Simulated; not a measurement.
# ScSi: crystal structure

ScSi, orthorhombic, space group Cmcm (No. 63), with a = 3.896 Å, b = 9.710 Å and c = 3.595 Å. Cell and atoms were relaxed with PBEsol with D3(BJ) dispersion.

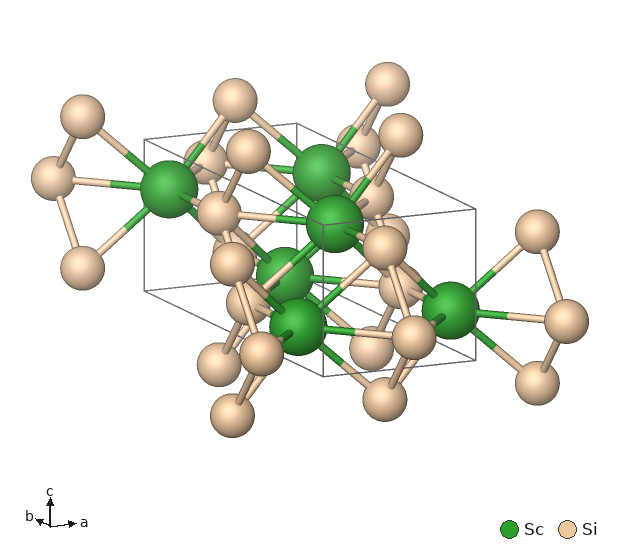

The frame is the conventional cell. Atoms beyond the cell are drawn where they complete the neighbours of those inside.

Around each Sc lie seven Si, five at 2.71 Å and two at 2.90 Å. Each Si is bound to seven Sc and two Si. Taken together, the bonds run through the whole crystal in three dimensions.

The conventional cell holds 4 formula units in 136.0 Å³, which makes a density of 3.57 g/cm³. Whether ScSi takes this structure at room conditions isn't tested here.

The run (cell relaxation, PBEsol+D3(BJ), ScSi, 4 atoms, k-mesh 10×10×10, cutoff 420 eV) took 89 s on 4 threads of AMD EPYC (Zen 3), shared host.
